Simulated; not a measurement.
# AlAs (F-43m): from the cell to its phonons, part 2 of 3

Aim: the vibrations of AlAs (F-43m), their spectra, and whether the structure is stable.

DFT LDA, scalar-relativistic, plane waves, PAW; PAW set soft_1.

So far. Step 4 (A first phonon run): The highest optical mode at Γ without the field comes at 358.4 cm⁻¹, but the log warns of the mesh: “the force constants stand on the 8×8×8 k-mesh, whose period is 11.22 times the interband length at k = (0.0000, 0.0000, 0.0000), direct gap 1.984 eV, under 14: take them and everything formed from them as unconverged”. The relaxed cell has a = 5.629 Å (conventional setting).

### 6. Modes at Γ

The zone centre comes first: it holds the modes that light can see, as far as symmetry allows. The response to a homogeneous field gives the Born charges and the dielectric tensor, and its change with displacement the Raman tensors.

input.yaml reads:

```yaml
crystal:
  lattice:
    - [0.0, 2.8144366931, 2.8144366931]
    - [2.8144366931, 0.0, 2.8144366931]
    - [2.8144366931, 2.8144366931, 0.0]
  atoms:
    - { symbol: Al, position: [0.0, 0.0, 0.0] }
    - { symbol: As, position: [0.25, 0.25, 0.25] }
kpoints:
  mp_grid: { grid: [12, 12, 12] }
hamiltonian:
  xc: lda
  pseudopotentials: { kind: paw, paw: { folder: soft_1 }, xc_functional: pbe }
scf:
  occupations: { method: fixed }
output:
  eigenvalues: true
phonons:
  method: dfpt
  dielectric: true
  rigid_motions: translations
  raman: true
```

Launch:

```console
$ dft run input.yaml --threads 4 --pin off --max-ram 10240MiB --backend cpu --events-out ev --progress --plain --runs-dir out
```

Numbers of over 12 decimals in the logs are rounded to 6 here.

Log:

```text
[...]
Crystal: 2 atoms, lattice volume = 44.587 Å³
Basis set: ecut = 420 eV, 893 PW (Γ), exchange–correlation on 54×54×54 points (8 copies of the dense FFT grid, shifted against one another)
Bands: 13, of which v1, the nominal top of the filled ones, is band 9 counted from 1 (8 counted from 0)
Symmetry: 24 space group operations
k-points: 280 of 1728 (irreducible under 4 space group operations, time reversal used)
[...]
SCF iter   1: F=—  HF=-5287.760356 eV  |F-HF|=—  |Δ(HF+E_count)|=         —  Δρ=3.80e-2  dr2=7.68e-1  ethr=3.10e-3  ⟨swp⟩=4.6  Hψ=18741  notcnv=0  defer=493
[...]
SCF iter   8: F=-5287.495888 eV  HF=-5287.495888 eV  |F-HF|=0.00e0  |Δ(HF+E_count)|=  4.00e-11  Δρ=1.12e-7  dr2=4.18e-12  ethr=1.00e-12  ⟨swp⟩=7.3  Hψ=21169  notcnv=0
SCF 1 converged in 8 iterations: F = -5287.495888 eV  dr2 = 4.18e-12
[...]
NSCF: frozen V_eff on 1 k-points
[...]
Bands: 10, of which v1, the nominal top of the filled ones, is band 9 counted from 1 (8 counted from 0)
k-points: 182
[...]
Eigensolver: Dense (182 Hₖ)
SCF iter   1: F=—  HF=-5287.494775 eV  |F-HF|=—  |Δ(HF+E_count)|=         —  Δρ=7.03e-5  dr2=7.84e-7  ethr=1.00e-1
[...]
SCF iter   5: F=-5287.494775 eV  HF=-5287.494775 eV  |F-HF|=7.28e-12  |Δ(HF+E_count)|=  8.46e-11  Δρ=2.46e-7  dr2=1.22e-11  ethr=2.03e-12
SCF 1 converged in 5 iterations: F = -5287.494775 eV  dr2 = 1.22e-11
[...]
SCF converged after 8 iterations
Free energy (F): -5287.495888 eV
[...]
Internal energy: -5287.495888 eV  (E = F + TS)
E sigma→0 (E₀):  -5287.495888 eV
Fermi energy:    6.043988 eV
[...]
--- Band table (eV; the first three rows and the last of 280) ---
  k-point 0: bands = [... 5 lower, -5.9591, 6.0440, 6.0440, 6.0440, 8.0283, 10.3417, 10.3417, 10.3417]
  k-point 1: bands = [... 5 lower, -5.8896, 5.2413, 5.9668, 5.9668, 8.5724, 10.4488, 10.4804, 10.4804]
  k-point 2: bands = [... 5 lower, -5.6872, 3.9069, 5.7786, 5.7786, 8.8268, 10.7800, 10.7800, 11.2211]
  k-point 279: bands = [... 5 lower, -3.9289, 0.9115, 2.7916, 3.1605, 10.3060, 11.7052, 11.7311, 12.0527]
[...]
ASR residual: 5.141e-5 → 0.000e0 eV/Å²; symmetrization residual: 1.998e-6 eV/Å²
  ASR residual per site (eV/Å²): 1.30e-5 5.14e-5
  Γ frequencies (cm⁻¹): 0.00 0.00 0.00 358.35 358.35 358.35
  ε∞ (high-frequency dielectric tensor):
        9.437993     0.000000    -0.000000
        0.000000     9.437993     0.000000
       -0.000000     0.000000     9.437993
  ε⁰ (static dielectric tensor: ions relaxed, cell fixed):
       11.437038     0.000000    -0.000000
        0.000000    11.437038    -0.000000
       -0.000000    -0.000000    11.437038
  ε⁰ − ε∞ (ionic part):
        1.999045    -0.000000     0.000000
       -0.000000     1.999045    -0.000000
        0.000000    -0.000000     1.999045
[...]
Born effective charges Z* (e; rows j = field, columns β = displacement):
    site 0:
         2.14812   -0.00000    0.00000
        -0.00000    2.14812    0.00000
         0.00000    0.00000    2.14812
    site 1:
        -2.14812    0.00000   -0.00000
         0.00000   -2.14812   -0.00000
        -0.00000   -0.00000   -2.14812
  Z* charge neutrality: 8.314e-5 e pre-enforcement
[...]
optical modes at Γ without the LO–TO term, one row a degenerate level:
      ω (cm⁻¹)  modes    IR ((D/Å)²/amu)  static Raman (Å⁴/amu)  depolarisation
        358.35      3            16.0996               209.5751           0.750
  optical modes at Γ + LO–TO along q̂ = [1.0000, 0.0000, 0.0000]:
      ω (cm⁻¹)  modes    IR ((D/Å)²/amu)  static Raman (Å⁴/amu)  depolarisation
        358.35      2            10.7331               139.7167           0.750
        394.48      1             5.3665               174.7994           0.750
  optical modes at Γ + LO–TO along q̂ = [0.0000, 1.0000, 0.0000]:
      ω (cm⁻¹)  modes    IR ((D/Å)²/amu)  static Raman (Å⁴/amu)  depolarisation
        358.35      2            10.7331               139.7167           0.750
        394.48      1             5.3665               174.7994           0.750
  optical modes at Γ + LO–TO along q̂ = [0.0000, 0.0000, 1.0000]:
      ω (cm⁻¹)  modes    IR ((D/Å)²/amu)  static Raman (Å⁴/amu)  depolarisation
        358.35      2            10.7331               139.7167           0.750
        394.48      1             5.3665               174.7994           0.750
```

The job ended after 1.7 min (4 threads of Arm Neoverse V2, shared host; peak memory 1.3 GiB).

Numbers from this step:

```
sum-rule residual before enforcement     : 5.14e-5 eV/Å²
miss of the charge sum rule              : 8.31e-5 e
estimated error of the dielectric tensor : 0.02664
estimated error of the Born charges      : 0.01558 e
```

Without the LO-TO term. Patterns of degenerate modes are one choice out of their space. Modes at Γ, with each element's share of the kinetic energy:

| mode | frequency (cm⁻¹) | symmetry | Al % | As % |
| --- | --- | --- | --- | --- |
| 1 | 0.0 | acoustic | 26 | 74 |
| 2 | 0.0 | acoustic | 26 | 74 |
| 3 | 0.0 | acoustic | 26 | 74 |
| 4 | 358.4 | T2 | 74 | 26 |
| 5 | 358.4 | T2 | 74 | 26 |
| 6 | 358.4 | T2 | 74 | 26 |

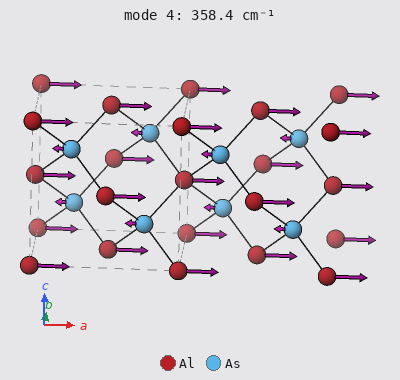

Displacement patterns of mode 4 at Γ; arrows are exaggerated. Bonds to atoms that aren't drawn are left out. 2×1×1 conventional cells are drawn. Some periodic images of atoms are drawn too.

Optical modes at the zone centre, without and with the macroscopic field of the longitudinal modes; each column is sorted by frequency, so a row need not hold one and the same mode. Modes with and without the field, by row:

| rank among optical modes | no field (cm⁻¹) | q along (1, 0, 0) (cm⁻¹) |
| --- | --- | --- |
| 1 | 358.4 | 358.4 |
| 2 | 358.4 | 358.4 |
| 3 | 358.4 | 394.5 |

Born charge (rows field, columns displacement) (e), principal values of the symmetric part by kind of site:

| atom | atoms with these values | low | middle | high | mean |
| --- | --- | --- | --- | --- | --- |
| Al1 | 1 | 2.15 | 2.15 | 2.15 | 2.15 |
| As2 | 1 | -2.15 | -2.15 | -2.15 | -2.15 |

In full for Al1:

```
2.15 0.00 0.00
0.00 2.15 0.00
0.00 0.00 2.15
```

High-frequency dielectric tensor:

```
9.44 0.00 0.00
0.00 9.44 0.00
0.00 0.00 9.44
```

Static dielectric tensor (ions relaxed, fixed cell):

```
11.44  0.00  0.00
 0.00 11.44  0.00
 0.00  0.00 11.44
```

Transverse modes. Infrared lines, with heights relative to the strongest:

| position (cm⁻¹) | label | relative intensity |
| --- | --- | --- |
| 358 | T2 | 100 |

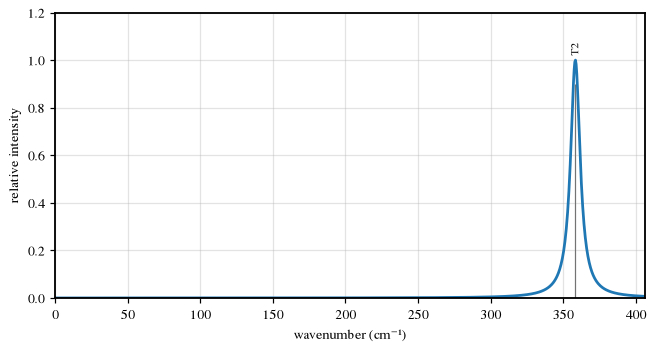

The infrared spectrum, broadened with Lorentzians of width 8 cm⁻¹; bars mark the lines.

Activity x (w_L - w)^4 (n + 1)/w, 532 nm, 300 K; the tensors are static ones, while 532 nm light lies above the computed direct gap, where resonance would change the heights; modes without the macroscopic field alone. Raman lines, with heights relative to the strongest:

| position (cm⁻¹) | label | relative intensity |
| --- | --- | --- |
| 358 | T2 | 100 |

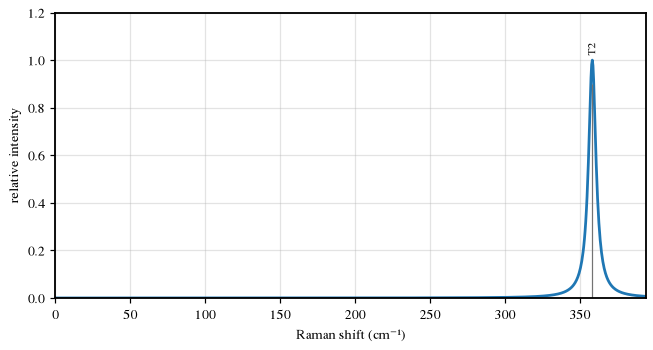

The Raman spectrum, broadened with Lorentzians of width 6 cm⁻¹; bars mark the lines.

Static second-order susceptibility (pm/V), twice the coefficient d of second-harmonic generation. Second order susceptibility, by row:

| field along | xx | yy | zz | yz | xz | xy |
| --- | --- | --- | --- | --- | --- | --- |
| x | 0 | 0 | 0 | 72.11 | 0 | 0 |
| y | 0 | 0 | 0 | 0 | 72.11 | 0 |
| z | 0 | 0 | 0 | 0 | 0 | 72.11 |

Before it was imposed, the acoustic sum rule was missed by 5.1e-5 eV/Å² and the charge sum rule by 8.3e-5 e. Small misses are needed for a sound result but don't prove that mesh and cutoff are converged. Against the first mesh the highest mode moved by -0.0 cm⁻¹. The lowest optical mode is real, 358 cm⁻¹.

The log warns of the k mesh: “the force constants stand on the 12×12×12 k-mesh, whose period is 13.70 times the interband length at k = (0.0000, 0.0000, 0.0000), direct gap 1.984 eV, under 14: take them and everything formed from them as unconverged”.

### 7. Phonons on a q mesh

Stability and thermal properties need the whole zone. Linear response on a 4×4×4 q mesh gives force constants as far as a supercell of that size would, and the tensors from the zone-centre run are typed in so that the long-range dipole term is interpolated apart.

input.yaml, the sections that differ from step 6:

```yaml
phonons:
  method: dfpt
  qmesh: [4, 4, 4]
  temperatures: { t_max: 1000, t_step: 50 }
  qpath:
    path:
      - [[0.0, 0.0, 0.0], [-0.5, -0.5, 0.0], [-0.375, -0.375, 0.25]]
      - [[-0.375, 0.0, 0.375], [0.0, 0.0, 0.0], [0.0, 0.0, 0.5], [-0.5, -0.25, 0.25], [-0.5, -0.5, 0.0]]
    npoints: 10
  non_analytic_term:
    high_frequency_dielectric_tensor: [[9.438, 0.0, 0.0], [0.0, 9.438, 0.0], [0.0, 0.0, 9.438]]
    born_effective_charges:
      - { species: Al, tensor: [[2.1481, 0.0, 0.0], [0.0, 2.1481, 0.0], [0.0, 0.0, 2.1481]] }
      - { species: As, tensor: [[-2.1481, 0.0, 0.0], [0.0, -2.1481, 0.0], [0.0, 0.0, -2.1481]] }
    source: "zone-centre run at this cell"
# crystal, kpoints, hamiltonian, scf, output: as in step 6
```

Log:

```text
Warning: phonons: the dynamical matrix that this run interpolates holds no multipole term above the dipole-dipole one, and a site of this crystal is no centre of inversion, so its interpolated transverse optical and acoustic branches and sound speeds can stay off near Gamma, and the density of states and the thermodynamics with them. What a run solves at a wave vector of phonons.qpoints, Gamma apart, where the deck admits one, is free of this, and under fd what a larger phonons.supercell samples
[...]
Crystal: 2 atoms, lattice volume = 44.587 Å³
Basis set: ecut = 420 eV, 893 PW (Γ), exchange–correlation on 54×54×54 points (8 copies of the dense FFT grid, shifted against one another)
Bands: 13, of which v1, the nominal top of the filled ones, is band 9 counted from 1 (8 counted from 0)
Symmetry: 24 space group operations
k-points: 72 of 1728 (time reversal used)
[...]
SCF iter   1: F=—  HF=-5287.760364 eV  |F-HF|=—  |Δ(HF+E_count)|=         —  Δρ=3.80e-2  dr2=7.68e-1  ethr=3.10e-3  ⟨swp⟩=4.6  Hψ=4807  notcnv=0  defer=120
[...]
SCF iter   8: F=-5287.495888 eV  HF=-5287.495888 eV  |F-HF|=1.82e-12  |Δ(HF+E_count)|=  3.09e-11  Δρ=1.09e-7  dr2=3.90e-12  ethr=1.00e-12  ⟨swp⟩=7.3  Hψ=5419  notcnv=0
SCF 1 converged in 8 iterations: F = -5287.495888 eV  dr2 = 3.90e-12
[...]
DFPT response loops at q = (0, 0, 0) (fractional): preconditioner auto → none (the input reference at scf.mixing.eps_inf says where Resta's filter doesn't serve); β = 0.50; Broyden in place of MSR1
[...]
SCF converged after 8 iterations
Free energy (F): -5287.495888 eV
[...]
Internal energy: -5287.495888 eV  (E = F + TS)
E sigma→0 (E₀):  -5287.495888 eV
Fermi energy:    6.043988 eV
[...]
--- Band table (eV; the first three rows and the last of 72) ---
  k-point 0: bands = [... 5 lower, -5.9591, 6.0440, 6.0440, 6.0440, 8.0283, 10.3417, 10.3417, 10.3417]
  k-point 1: bands = [... 5 lower, -5.8896, 5.2413, 5.9668, 5.9668, 8.5724, 10.4488, 10.4804, 10.4804]
  k-point 2: bands = [... 5 lower, -5.6872, 3.9069, 5.7786, 5.7786, 8.8268, 10.7800, 10.7800, 11.2211]
  k-point 71: bands = [... 5 lower, -3.9289, 0.9115, 2.7916, 3.1605, 10.3060, 11.7052, 11.7311, 12.0527]
--- Phonons (Γ-DFPT): 2 representative perturbations + reference (Σ response iterations 7) ---
  ASR residual: 4.971e-5 → 0.000e0 eV/Å²; symmetrization residual: 1.925e-6 eV/Å²
  ASR residual per site (eV/Å²): 1.25e-5 4.97e-5
  Γ frequencies (cm⁻¹): 0.00 0.00 0.00 358.35 358.35 358.35
--- Phonons (arbitrary-q DFPT): 8 irreducible q on the 4×4×4 mesh ---
  q = [0.0000, 0.0000, 0.0000] (star 1, of the zone-centre solve; hermiticity 4.11e-7, symmetrization 4.21e-12): -0.00 0.00 0.00 358.35 358.35 358.35
  q = [0.0000, 0.0000, 0.2500] (star 8, 2 solved perturbations on 936 of 1728 k-point pairs; hermiticity 6.71e-8, symmetrization 8.78e-13): 58.95 58.95 145.75 350.00 350.00 382.96
[...]
q = [0.0000, 0.2500, 0.2500] (star 6, 4 solved perturbations in 1608 linear systems a pass and spin channel, the states on 510 of 1728 k-point pairs; hermiticity 1.36e-7, symmetrization 2.09e-13): 81.66 81.66 148.00 338.53 338.53 391.48
[...]
sum rule: each row above includes the acoustic sum rule's correction from the zone centre's row sums; it moved no ω² by more than (0.42 cm⁻¹)²
  mesh force constants: q→R imaginary residual 1.95e-18; ASR residual 4.971e-5 → 0.000e0 eV/Å²; symmetrization residual 3.553e-15 eV/Å²
  interpolated dispersion: 63 rows × 6 modes
  density of states and harmonic sums: on the 20×20×20 q-mesh, interpolated from the force constants of a 4×4×4 supercell (with the dipole–dipole term of supplied tensors)
  largest difference from the sums on the solved wave vectors: F 1.02e-2 eV, S 1.42e-5 and C_V 4.00e-6 eV/K
  zero-point energy: 0.087916 eV/cell   skipped modes (ω ≤ 0): 3   left out of the sums: 6.25e-5 of the cell's modes: C_V's classical limit lies that fraction below 3 k_B per atom; for a crystal, a wire or a layer, F and S can be off by more, and a phonons.interpolated_qmesh denser along its periods is the remedy for the sampling
```

Run time: 2.9 min. Hardware: 4 threads; peak memory 2.2 GiB; 11 min of CPU time.

Numbers from this step:

| Property | Result |
| --- | --- |
| sum-rule residual before enforcement | 4.97e-5 eV/Å² |
| lowest frequency on the path | 0 cm⁻¹ |
| highest frequency on the path or at a solved wavevector | 394.5 cm⁻¹ |
| mean frequency | 236.4 cm⁻¹ |
| Debye temperature (second moment) | 491 K |
| logarithmic mean frequency | 200.4 cm⁻¹ |
| lowest mode on the q mesh (acoustic modes at Γ apart) | 58.95 cm⁻¹ |
| zero-point energy per atom | 43.96 meV |
| heat capacity at 300 K | 21.99 J/(mol atoms K) |
| vibrational entropy at 300 K | 27.50 J/(mol atoms K) |
| edges of the widest gap between branches, on path and mesh | 213.1, 326.6 cm⁻¹ |

Frequencies (cm⁻¹) solved at each irreducible wavevector; negative means imaginary. Frequencies by wavevector, by row:

| q in reciprocal lattice units | star | mode 1 | mode 2 | mode 3 | mode 4 | mode 5 | mode 6 |
| --- | --- | --- | --- | --- | --- | --- | --- |
| 0 0 0 | 1 | 0 | 0 | 0 | 358.4 | 358.4 | 358.4 |
| 0 0 0.25 | 8 | 59 | 59 | 145.8 | 350 | 350 | 383 |
| 0 0 -0.5 | 4 | 70.7 | 70.7 | 209.2 | 348 | 348 | 367.8 |
| 0 0.25 0.25 | 6 | 81.7 | 81.7 | 148 | 338.5 | 338.5 | 391.5 |
| 0 0.25 -0.5 | 24 | 90.3 | 124 | 191.1 | 336.2 | 336.4 | 363.3 |
| 0 0.25 -0.25 | 12 | 84.8 | 123.4 | 176.1 | 339 | 341.2 | 359 |
| 0 -0.5 -0.5 | 3 | 94.5 | 94.5 | 213.1 | 331.9 | 331.9 | 388.7 |
| 0.25 -0.5 -0.25 | 6 | 122.3 | 130.5 | 194.5 | 335.8 | 336.1 | 341.6 |

Interpolated from a 4×4×4 q mesh, with the LO-TO term (at Γ the limit along the path; where Γ stands inside the path, tables give the limit on arrival). The phonon branches at the labelled points (cm⁻¹):

| point | branch 1 | branch 2 | branch 3 | branch 4 | branch 5 | branch 6 |
| --- | --- | --- | --- | --- | --- | --- |
| Γ | 0 | 0 | 0 | 358 | 358 | 394 |
| X | 94 | 94 | 213 | 332 | 332 | 389 |
| U | 97 | 130 | 200 | 328 | 334 | 363 |
| jump to K | 97 | 130 | 200 | 328 | 334 | 363 |
| Γ | 0 | 0 | 0 | 358 | 358 | 394 |
| L | 71 | 71 | 209 | 348 | 348 | 368 |
| W | 122 | 130 | 194 | 336 | 336 | 342 |
| X | 94 | 94 | 213 | 332 | 332 | 389 |

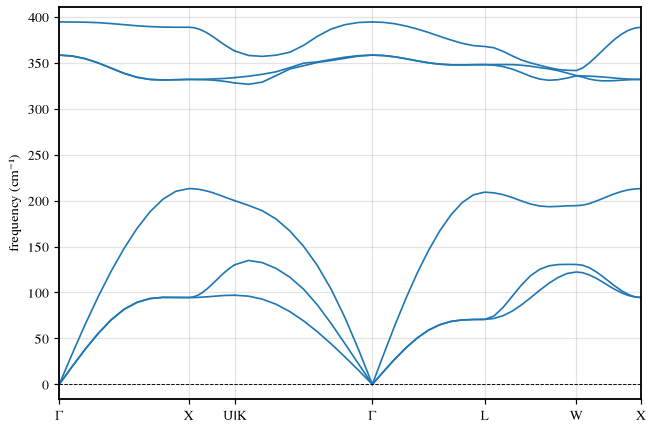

Phonon branches along the path.

(Continued in part 3 of 3.)

[Logs are printed without paths, hosts, clocks, repeated set-up lines and the standing remarks that a program may print on its own settings, such as how far it seeks lower states.]

[Hosts, paths, dates, database ids (printed as entryN), source tags and the programs' standing remarks are cut or masked in the printed files.]
